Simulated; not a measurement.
# SiO2 (P3_221): O_i (6-fold void), q = 0, part 2 of 3

Aim: the structure, spin and electronic states of O_i (6-fold void) in SiO2 (P3_221) with charge 0. The model is a cell of 72 host atoms with 1 O put in.

Plane-wave PAW DFT, PBEsol, HSE06 and PBE0; relaxation and single points of a defect supercell.

So far: The structure; Geometry, PBEsol.

## Step 2: Geometry, PBEsol (continued)

Level of this step: plane-wave PAW DFT, PBEsol; relaxation of all atoms of a supercell; PAW set soft_1.

The steps of the relaxation (22 of 25):

```tsv
step	energy less that of the first step (eV)	largest force component (eV/Å)
1	0.0000	4.0471
2	-1.8945	2.5160
3	-3.3929	1.0480
4	-4.0997	1.6049
6	-4.6422	0.3570
7	-4.7078	0.2474
8	-4.7831	0.3032
9	-4.8096	0.2016
10	-4.8191	0.3239
11	-4.8346	0.1319
12	-4.8403	0.2564
14	-4.8891	0.4205
15	-5.0019	0.5912
16	-5.1111	0.5984
17	-5.3773	0.4462
18	-5.4810	0.5490
19	-5.6594	1.0861
20	-5.7672	1.7828
22	-6.0667	0.3892
23	-6.0736	0.1558
24	-6.0768	0.0401
25	-6.0771	0.0104
```

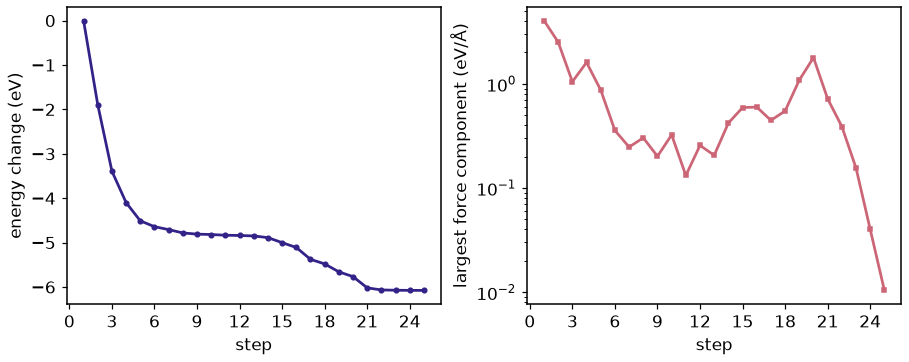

Energy and largest force along the relaxation.

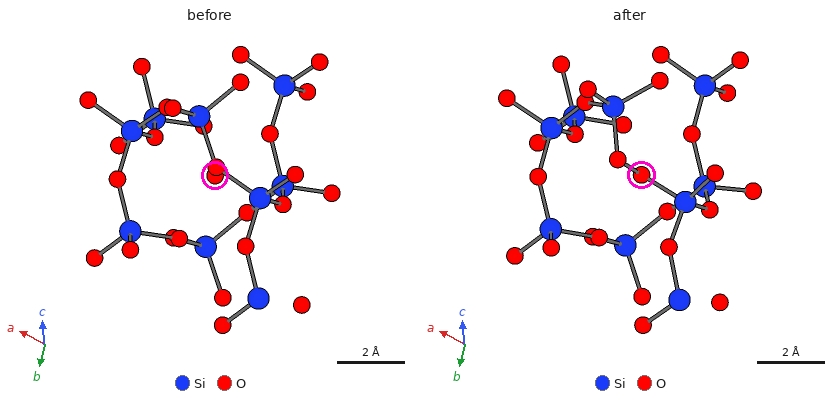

Before and after: the atoms that start within 5 Å of the centre. O73, which moves most, is ringed if it is among them. Bonds to atoms that aren't drawn are left out.

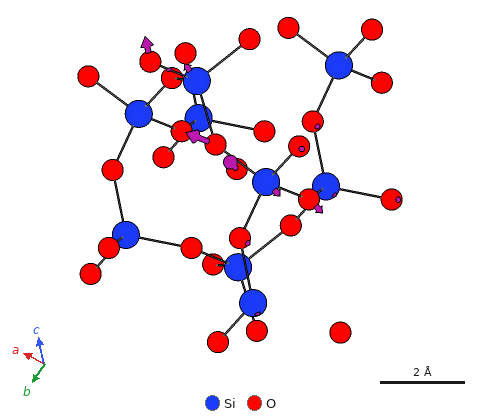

Displacements in the relaxation from the typed sites near the centre, scaled, the mean shift taken out; the longest in the cell stands for 1.58 Å. Bonds to atoms that aren't drawn are left out.

The atoms that moved most (Å, from the sites as typed, ahead of the random displacement, the mean shift of all atoms taken out):

```tsv
atom	dx	dy	dz	length
O73	-0.911	0.748	1.051	1.579
O17	0.222	0.564	0.558	0.823
O49	0.303	-0.199	0.378	0.524
O7	-0.201	-0.075	-0.233	0.317
Si46	0.187	0.016	0.228	0.295
O50	0.206	0.136	0.148	0.288
Si11	-0.132	-0.089	-0.224	0.275
Si66	0.146	0.009	0.135	0.199
```

The largest force component ends at 0.0104 eV/Å, within the tolerance of 0.02 eV/Å. The energy fell by 6.08 eV, counted from the randomly displaced start.

Neighbours of O73 at the end:

```tsv
atom	distance (Å)
O17	1.469
Si11	1.653
Si46	2.340
O7	2.458
O5	2.660
O15	2.737
O51	2.837
O40	2.882
O23	2.939
```

Among the bonds that opened: O17–Si11 1.62 to 2.48 Å.

Among the atoms that came to bonding distance: Si11–O73 1.65 Å (from 2.74); O17–O73 1.47 Å (from 2.19).

## Step 3: Relaxation, HSE06

A change of functional changes the forces, most of all where a carrier localises, so the structure is relaxed again under HSE06.

The sampling is now the zone centre alone.

q0.hrelax/input.yaml

```yaml
crystal:
  checkpoint: "../q0.relax.run"
  host: checkpoint
basis:
  ecutwfc: 420
  xc_grid: 2
hamiltonian:
  xc: hse06
  pseudopotentials: { kind: paw, paw: { folder: soft_1 } }
kpoints:
  mp_grid: { grid: [1, 1, 1] }
scf:
  occupations: { method: fixed }
  max_iter: 80
output:
  forces: true
  charged_corrections:
    epsilon: [2.49, 2.49, 2.52]
    static_epsilon: [4.63, 4.63, 4.85]
    defect_position: [0.463281, 0.173531, 0.405135]
relax:
  f_tol: 0.03
  max_steps: 40
  escape_saddle: false
checkpoint:
  read: "../q0.relax.run"
  write: "../q0.hrelax.run"
  compress: false
  write_wavefunctions: true
  write_every: 100000
```

On the command line:

```
dft run input.yaml --threads 8 --pin off --max-ram 18841MiB --backend cpu --events-out ev --progress --plain --runs-dir out
```

Numbers of over 12 decimals in the logs are rounded to 6 here.

What it wrote:

```text
[...]
Warning: checkpoint.read: hamiltonian.xc differs: saved pbesol, current hse06; the SCF iterates under this deck's functional from the saved state
crystal.checkpoint: the structure is that of <dir>, a `relax` run, at its step 25: its result, under pbesol at a charge of 0 e; 73 atoms read, 0 with a starting moment; this deck's functional is hse06; crystal.structure_sha256 for this input is
exact exchange: scf.exx.singularity resolves to wigner_seitz, which cuts the screened interaction at the faces of the exchange supercell's Wigner-Seitz cell, so that each pair interacts once, at the shortest of its separations (the periodic images that this [...]
[...]
davidson cushion auto → on  (no smearing: the cushion is to keep the highest requested band from converging to the state above it; pin scf.eigensolver.cushion to override)
Crystal: 73 atoms, lattice volume = 923.038 Å³
Basis set: ecut = 420 eV, 18049 PW (Γ), exchange–correlation on 144×144×150 points (8 copies of the dense FFT grid, shifted against one another)
Bands: 268, of which v1, the nominal top of the filled ones, is band 195 counted from 1 (194 counted from 0)
Symmetry: 1 space group operations
[...]
k-points: 1
[...]
iter 1 solved again at ethr=2.52e-4 eV; its pass at ethr=1.00e-1 eV (dr2=9.83e-1 eV) is discarded
[...]
SCF iter   3: F=—  HF=-43140.648350 eV  |F-HF|=—  |Δ(HF+E_count)|=   3.72e-2  Δρ=5.04e-4  dr2=1.02e-3  ethr=2.92e-7  ⟨swp⟩=5.0  Hψ=1564  notcnv=0
eigensolver tolerance schedule: the retry pair's looser diagonalisation over-reported the residual by 0.12 of it (diagonalisation noise at 0.12 of the residual, at the tolerance the schedule requests for it); [...]
SCF iter   4: F=—  HF=-43140.648567 eV  |F-HF|=—  |Δ(HF+E_count)|=   2.16e-4  Δρ=2.48e-4  dr2=5.23e-4  ethr=2.62e-7  ⟨swp⟩=4.0  Hψ=758  notcnv=0
[...]
SCF iter   9: F=-43140.647734 eV  HF=-43140.647734 eV  |F-HF|=9.71e-9  |Δ(HF+E_count)|=   2.91e-8  Δρ=2.01e-6  dr2=1.77e-8  ethr=5.41e-11  ⟨swp⟩=4.0  Hψ=841  notcnv=0
SCF 1 converged in 9 iterations: F = -43140.647734 eV  dr2 = 1.77e-8
[...]
Exchange kernel: α = 0.2500, screened, ω = 0.2079 Å⁻¹, Wigner–Seitz truncation, v(0) = 894.8054 eV·Å³, q-mesh 1×1×1, nearest image of the exchange supercell L = 9.90 Å, pair-density grid 45×45×54, without the augmentation charges, whose exchange is taken in [...]
Frozen-core exchange: fock
[...]
SCF iter   6: F=-43148.388466 eV  HF=-43148.388480 eV  |F-HF|=1.38e-5  |Δ(HF+E_count)|=   7.89e-5  Δρ=4.67e-5  dr2=2.29e-5  ethr=4.89e-8  ⟨swp⟩=4.0  Hψ=797  notcnv=0
SCF 2 stopped early in 6 iterations: F = -43148.388466 eV  dr2 = 2.29e-5
  Residual-converged pass: ⟨swp⟩=4.0  Hψ=852  notcnv=0  max |occ|·‖R‖ = 4.8e-6 eV (tolerance 6.7e-6 eV)  dr2=2.31e-5  dr2_onsite=9.44e-7  max |Δocc| = 0.0e0
hybrid outer 1: dexx = +1.389e-1 eV, tail = 1.81e-4 eV
SCF iter   1: F=—  HF=-43148.387354 eV  |F-HF|=—  |Δ(HF+E_count)|=         —  Δρ=4.69e-5  dr2=1.26e-5  ethr=2.32e-7  ⟨swp⟩=7.0  Hψ=703  notcnv=0
[...]
SCF iter   5: F=-43148.387355 eV  HF=-43148.387355 eV  |F-HF|=3.22e-9  |Δ(HF+E_count)|=   1.42e-8  Δρ=1.25e-6  dr2=9.35e-9  ethr=2.17e-11  ⟨swp⟩=4.0  Hψ=647  notcnv=0
SCF 3 converged in 5 iterations: F = -43148.387355 eV  dr2 = 9.35e-9
[...]
hybrid outer 2: dexx = +2.995e-6 eV, tail = 4.75e-8 eV, Δε = 9.26e-4 eV (about 1.56e-5 eV left of the loop's levels), ΔF = 8.48e-3 eV/Å (tail 6.24e-4)
relax step   1: F+E_penalty+E_count = -43148.38735486 eV  Δ(F+E_penalty+E_count) = +0.000e0 eV  max|allowed force component| = 6.587e-1 eV/Å  Δτ_max = 0.0000 Å  (20 SCF iters, accepted)
[...]
relax step   2: F+E_penalty+E_count = -43148.46276406 eV  Δ(F+E_penalty+E_count) = -7.541e-2 eV  max|allowed force component| = 4.165e-1 eV/Å  Δτ_max = 0.0147 Å  (8 SCF iters, dr2 threshold 2.71e-5 eV, accepted)
relax step   3: F+E_penalty+E_count = -43148.55916967 eV  Δ(F+E_penalty+E_count) = -9.641e-2 eV  max|allowed force component| = 3.187e-1 eV/Å  Δτ_max = 0.0396 Å  (10 SCF iters, dr2 threshold 1.08e-5 eV, accepted)
relax step   4: F+E_penalty+E_count = -43148.59064828 eV  Δ(F+E_penalty+E_count) = -3.148e-2 eV  max|allowed force component| = 1.429e-1 eV/Å  Δτ_max = 0.0283 Å  (10 SCF iters, dr2 threshold 4.06e-5 eV, accepted)
relax step   5: F+E_penalty+E_count = -43148.59078904 eV  Δ(F+E_penalty+E_count) = -1.408e-4 eV  max|allowed force component| = 1.469e-1 eV/Å  Δτ_max = 0.0202 Å  (10 SCF iters, dr2 threshold 4.11e-6 eV, accepted)
relax step   6: F+E_penalty+E_count = -43148.59143084 eV  Δ(F+E_penalty+E_count) = -6.418e-4 eV  max|allowed force component| = 7.818e-3 eV/Å  Δτ_max = 0.0106 Å  (8 SCF iters, dr2 threshold 4.34e-6 eV, accepted)
[...]
relax step   7: F+E_penalty+E_count = -43148.59143099 eV  Δ(F+E_penalty+E_count) = -1.479e-7 eV  max|allowed force component| = 6.268e-3 eV/Å  Δτ_max = 0.0000 Å  (5 SCF iters, accepted)
hybrid SCF converged: 2 outer / 5 inner (+0 warm-up), last move |dexx| = 6.78e-10 eV, tail = 1.43e-8 eV
Stability not checked: this state was not tested for a lower state beside it, because the functional holds exact exchange (a hybrid, or Hartree-Fock), whose exchange loop this test does not read (fock_operator; see scf.lower_state_search)
Free energy (F): -43148.591431 eV
[...]
Internal energy: -43148.591431 eV  (E = F + TS)
E sigma→0 (E₀):  -43148.591431 eV
Fermi energy:    1.871268 eV
[...]
--- Forces (eV/Å), atoms counted from 1 ---
  atom   1  Si    -0.00036890     0.00070686    -0.00184862
  atom   2  Si    -0.00055488    -0.00066210    -0.00171161
  atom   3  Si     0.00160428    -0.00263098    -0.00379965
  [... 3 atoms left out ...]
  atom   7  O     -0.00099848    -0.00075013     0.00015865
  [... 1 atom left out ...]
  atom   9  O     -0.00081177    -0.00090082     0.00175704
  [... 1 atom left out ...]
  atom  11  Si    -0.00378272     0.00091986     0.00130776
  [... 11 atoms left out ...]
  atom  23  O     -0.00137003    -0.00045649    -0.00106642
  [... 13 atoms left out ...]
  atom  37  Si     0.00063745     0.00282564    -0.00273657
  [... 2 atoms left out ...]
  atom  40  O      0.00014192    -0.00056742    -0.00076980
  [... 2 atoms left out ...]
  atom  43  O     -0.00060208     0.00081845     0.00193555
  [... 7 atoms left out ...]
  atom  51  O      0.00158774     0.00018921    -0.00266270
  [... 21 atoms left out ...]
  atom  73  O      0.00203019     0.00439827     0.00626225
  max |Σ_I F_I| component: 6.88e-4 eV/Å
--- Band table (eV) ---
[...]
guard bands above this table: 25 of the run's 268 bands. The solve was not asked for them (output.publish_guard_bands: true or output.eigenvalues: true publishes all)
--- Relaxed structure (7 steps of the walk, 7 accepted, 0 SCFs on fresh bases) ---
  F+E_penalty+E_count = -43148.59143099 eV   max|allowed force component| = 6.268e-3 eV/Å
  atoms:
    - { symbol: Si, position: [0.003940, 0.233653, 0.165071] }
    - { symbol: Si, position: [0.266405, 0.262625, -0.002763] }
    - { symbol: Si, position: [0.229912, -0.003183, 0.324791] }
    [... 3 atoms left out ...]
    - { symbol: O, position: [0.181941, 0.122872, 0.371705] }
    [... 1 atom left out ...]
    - { symbol: O, position: [0.368028, 0.072951, 0.223929] }
    [... 1 atom left out ...]
    - { symbol: Si, position: [0.245079, 0.253245, 0.477913] }
    [... 11 atoms left out ...]
    - { symbol: O, position: [0.283916, 0.927302, 0.436897] }
    [... 13 atoms left out ...]
    - { symbol: Si, position: [0.501346, 0.232424, 0.161756] }
    [... 2 atoms left out ...]
    - { symbol: O, position: [0.576461, 0.364891, 0.266015] }
    [... 2 atoms left out ...]
    - { symbol: O, position: [0.706006, 0.125823, 0.395845] }
    [... 7 atoms left out ...]
    - { symbol: O, position: [0.639234, 0.204028, 0.610435] }
    [... 21 atoms left out ...]
    - { symbol: O, position: [0.412405, 0.260780, 0.502641] }
```

Elapsed: 4.3 min, on 8 threads of Arm Neoverse V2, shared host; peak memory 2.3 GiB; 33 min of CPU time.

Step by step:

```tsv
step	energy less that of the first step (eV)	largest force component (eV/Å)
1	0.0000	0.6587
2	-0.0754	0.4165
3	-0.1718	0.3187
4	-0.2033	0.1429
5	-0.2034	0.1469
6	-0.2041	0.0078
7	-0.2041	0.0063
```

The atoms that moved most (Å):

```tsv
atom	dx	dy	dz	length
O45	0.016	0.041	0.039	0.059
O4	0.019	0.038	-0.040	0.058
O27	0.015	0.038	0.036	0.054
O58	0.025	0.034	-0.033	0.054
O69	-0.037	0.001	-0.037	0.053
O71	-0.037	-0.010	0.034	0.051
O24	-0.035	0.005	-0.034	0.049
O35	-0.037	-0.007	0.030	0.048
```

The largest force component ends at 0.0063 eV/Å, within the tolerance of 0.03 eV/Å. The energy fell by 0.20 eV.

Neighbours of O73 at the end:

```tsv
atom	distance (Å)
O17	1.438
Si11	1.642
Si46	2.337
O7	2.446
O5	2.640
O15	2.717
O51	2.827
O18	2.938
O40	2.942
O23	2.971
```

## Step 4: Single point on the relaxed structure

This run also reports how far each state near the gap is spread.

q0.hyb/input.yaml

```yaml
crystal:
  checkpoint: "../q0.hrelax.run"
  host: checkpoint
basis:
  ecutwfc: 420
  xc_grid: 2
hamiltonian:
  xc: hse06
  pseudopotentials: { kind: paw, paw: { folder: soft_1 } }
kpoints:
  mp_grid: { grid: [1, 1, 1] }
scf:
  occupations: { method: fixed }
  max_iter: 80
output:
  forces: true
  charged_corrections:
    epsilon: [2.49, 2.49, 2.52]
    static_epsilon: [4.63, 4.63, 4.85]
    defect_position: [0.463281, 0.173531, 0.405135]
  eigenvalues: true
  eigenstates: { localisation: true }
  populations: true
checkpoint:
  read: "../q0.hrelax.run"
  write: "../q0.hyb.run"
  compress: false
  write_wavefunctions: false
  write_every: 100000
```

What it wrote:

```text
[...]
Crystal: 73 atoms, lattice volume = 923.038 Å³
Basis set: ecut = 420 eV, 18049 PW (Γ), exchange–correlation on 144×144×150 points (8 copies of the dense FFT grid, shifted against one another)
Bands: 268, of which v1, the nominal top of the filled ones, is band 195 counted from 1 (194 counted from 0)
Symmetry: 1 space group operations
[...]
k-points: 1
[...]
Stability of the state it starts from, as read at its close in the unpolarized treatment: not read, because the functional holds exact exchange (a hybrid, or Hartree-Fock), whose exchange loop this test does not read (fock_operator)
[...]
Frozen-core exchange: fock
[...]
SCF iter   2: F=-43148.591431 eV  HF=-43148.591431 eV  |F-HF|=2.46e-9  |Δ(HF+E_count)|=  8.51e-10  Δρ=8.10e-7  dr2=3.37e-9  ethr=1.99e-12  ⟨swp⟩=4.0  Hψ=664  notcnv=0
SCF 1 converged in 2 iterations: F = -43148.591431 eV  dr2 = 3.37e-9
[...]
[... 13 atoms left out ...]
  atom  37  Si     0.00064018     0.00282110    -0.00274201
  [... 2 atoms left out ...]
  atom  40  O      0.00014930    -0.00056624    -0.00077211
  [... 2 atoms left out ...]
  atom  43  O     -0.00060652     0.00082018     0.00193859
  [... 7 atoms left out ...]
  atom  51  O      0.00159484     0.00018886    -0.00265978
  [... 21 atoms left out ...]
  atom  73  O      0.00196578     0.00445436     0.00630281
  max |Σ_I F_I| component: 6.80e-4 eV/Å
--- Band table (eV) ---
[...]
--- Löwdin populations: 73 sites ---
  site symbol       q [e]
     0     Si      2.2033
     1     Si      2.2012
     2     Si      2.2036
  [... 3 atoms left out ...]
     6      O      6.7800
  [... 1 atom left out ...]
     8      O      6.7865
  [... 1 atom left out ...]
    10     Si      2.1968
  [... 11 atoms left out ...]
    22      O      6.7834
  [... 13 atoms left out ...]
    36     Si      2.2015
  [... 2 atoms left out ...]
    39      O      6.7856
  [... 2 atoms left out ...]
    42      O      6.7873
  [... 7 atoms left out ...]
    50      O      6.7825
  [... 21 atoms left out ...]
    72      O      6.4143
  spilling = 0.013758 (of n_electrons = 390.000000)
[key lines of the parts left out:]
Free energy (F): -43148.591431 eV
Fermi energy:    1.871280 eV
```

Wall time 37 s (8 threads); peak memory 2.2 GiB.

In the SCF lines HF is the Harris–Foulkes energy and dr2 the Hartree energy of the density residual, in eV; the loop may stop once dr2 is under the threshold and the program's other checks hold. Hψ counts applications of the Hamiltonian.

From eigenstates.tsv, first k-point; energies on the run's zero. The participation number counts the atoms that a state is spread over, of 73; bands count from 0.

```tsv
spin	band	energy (eV)	occupation	participation	largest share on	share
both	189	0.944	2.00	32.1	O71	0.06
both	190	1.015	2.00	33.5	O6	0.06
both	191	1.026	2.00	29.9	O41	0.07
both	192	1.062	2.00	30.3	O40	0.06
both	193	1.142	2.00	11.3	O17	0.20
both	194	1.871	2.00	2.9	O17	0.43
both	195	8.884	0.00	68.3	O68	0.02
both	196	9.625	0.00	3.6	O17	0.38
both	197	10.854	0.00	58.6	O53	0.03
both	198	10.919	0.00	57.1	O58	0.03
both	199	11.165	0.00	52.2	O14	0.04
```

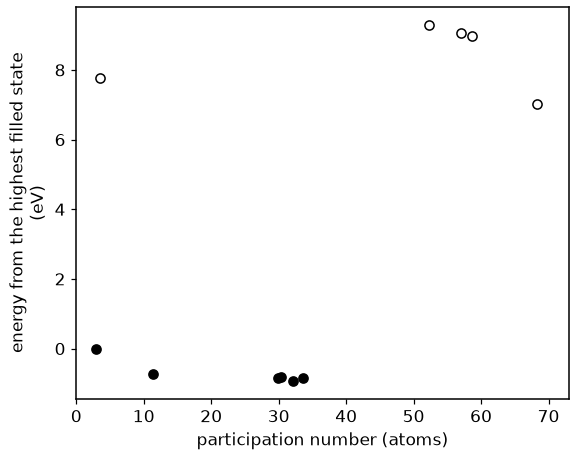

States next to the filling edge at the first k-point: energy against spread. Filled marks are occupied, open marks empty.

Under HSE06 at the zone centre alone, the highest filled state is spread over 3 of 73 atoms, and the lowest empty one, 7.01 eV above it, is spread over 68 of 73 atoms.

Löwdin populations of the atoms near the centre, and their excess over far atoms of the same element, which can also hold differences between inequivalent host sites (the log counts sites from 0):

```tsv
atom	distance from the centre (Å)	electrons	excess
O73	1.60	6.414	-0.374
O9	2.20	6.787	-0.002
O23	2.21	6.783	-0.005
O40	2.24	6.786	-0.002
Si3	2.26	2.204	0.002
O7	2.60	6.780	-0.008
O43	2.67	6.787	-0.001
Si37	2.70	2.201	0.000
```

[end of part 2 of 3]

[Logs are printed without paths, hosts, clocks, repeated set-up lines and the standing remarks that a program may print on its own settings, such as how far it seeks lower states.]

[Hosts, paths, dates, database ids (printed as entryN), source tags and the programs' standing remarks are cut or masked in the printed files.]

[A defect's name tells the site on which it was built; relaxed atoms can leave that site.]

[For some hosts the program warned that the k-mesh of the response run may be too coarse for force constants and the static dielectric constant; such warnings are not shown here.]
